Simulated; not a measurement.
# Which band structure is which?

AlN and GaN in one structure type (P6₃mc), both calculated with the LDA functional. They differ in one element alone, Al and Ga, which stand in one column of the periodic table. Each panel has its zero at its own valence-band top.

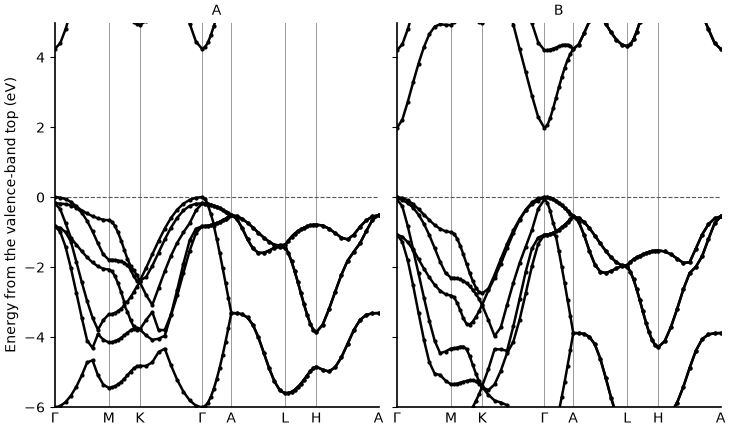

**Which panel shows which compound? The gap falls down the column in these runs.**

A is AlN and B is GaN.

```
compound  a (Å)  gap on the path (eV)    kind  valence top  conduction bottom
     AlN   3.11                  4.24  direct            Γ                  Γ
     GaN   3.18                  1.98  direct            Γ                  Γ
```

Both gaps are direct on this path.

Measured cost of the runs behind these results (SCF and bands, LDA, 4 atoms, k-mesh 9×9×4, cutoff 420 eV), all on 1 × NVIDIA H100 80GB HBM3 (shared by up to 6 runs) with 3 threads of AMD EPYC 7R13 (Zen 3), shared host:

| formula | wall time |
| --- | --- |
| AlN | 11 s |
| GaN | 10 s |
